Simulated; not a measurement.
Single-point calculation, with input and output: C2H5BN (charge −1)

System: C2H5BN, charge −1, SMILES BC=N[CH2-].
Method: RKS B3LYP-D4/def2-TZVPPD.

The geometry is a minimum found at another level. The geometry comes from this level: PBE0-D4/def2-TZVPD.

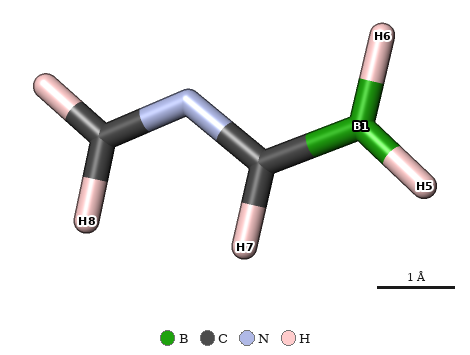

*The structure as given in the input (stick view, seen at an oblique angle; atoms are numbered from 1 in the order of the input).*

Input file
```yaml
crystal:
  periodic: [false, false, false]
  atoms:
    - {symbol: B, position_ang: [0.255684, 1.780885, 0.364751]}
    - {symbol: C, position_ang: [-0.129638, 0.463744, -0.147609]}
    - {symbol: N, position_ang: [0.317871, -0.725231, 0.372653]}
    - {symbol: C, position_ang: [-0.046092, -1.855875, -0.107959]}
    - {symbol: H, position_ang: [-0.181792, 2.795884, -0.148032]}
    - {symbol: H, position_ang: [1.013764, 1.906806, 1.304958]}
    - {symbol: H, position_ang: [-0.821819, 0.355583, -1.005378]}
    - {symbol: H, position_ang: [-0.737081, -1.941160, -0.964367]}
    - {symbol: H, position_ang: [0.329103, -2.780635, 0.330982]}
basis:
  gaussian: {orbitals: "def2-TZVPPD.json"}
total_charge: -1
hamiltonian: {xc: {name: B3LYP}, dispersion: d4}
```

Run on 2 threads of Arm Neoverse V1, 23 GiB of memory available, shared host.

Launched with:
```bash
dft run in.yaml --threads 2 --pin off --events-out ev --progress --plain --max-ram 4352MiB
```

Output
```
Functional definition: B3LYP
  name "B3LYP"
  cite "Stephens, Devlin, Chabalowski & Frisch, J. Phys. Chem. 98, 11623 (1994) doi:10.1021/j100096a001"
  cite "Becke, Phys. Rev. A 38, 3098 (1988) doi:10.1103/PhysRevA.38.3098"
  cite "Lee, Yang & Parr, Phys. Rev. B 37, 785 (1988) doi:10.1103/PhysRevB.37.785"
  cite "Vosko, Wilk & Nusair, Can. J. Phys. 58, 1200 (1980) doi:10.1139/p80-159"
  parameter a0 = 0.2
  parameter ax = 0.72
  parameter ac = 0.81
  exchange = (1 - a0 - ax)*slater_x + ax*b88_x + a0*exact_x
  correlation = (1 - ac)*vwn_rpa_c + ac*lyp_c
987 factors; their error is unknown
mean field evaluation 1: about -4319.4555 eV, gradient 3.6e1 eV
mean field evaluation 2: about -4316.4178 eV, gradient 4.6e1 eV
mean field evaluation 4: about -4323.2474 eV, gradient 4.1e0 eV
mean field evaluation 8: about -4323.2774 eV, gradient 5.4e-1 eV
mean field evaluation 16: about -4323.2778 eV, gradient 1.6e-5 eV
mean field -4323.27782726 eV, -158.8775297290 hartree, gradient 1.6e-5 eV, S^2 0.000000; 0 other end points of the search recorded, 0 dependent functions left out
reference -4323.27811744 eV, -158.8775403928 hartree; 15, 15 occupied and 218, 218 virtual orbitals, 987 factors
Total energy: -4323.54061477 eV, -158.8871869919 hartree
```

Summary

| quantity | value |
| --- | --- |
| outcome | converged |
| total energy | −4323.5406 eV |
| mean-field energy | −4323.2781 eV |
| dispersion energy | −0.2625 eV |
| SCF solution under orbital rotations | stable |
| wall time | 4.2 s (CPU time 8 s) |
| peak memory | 0.46 GiB |
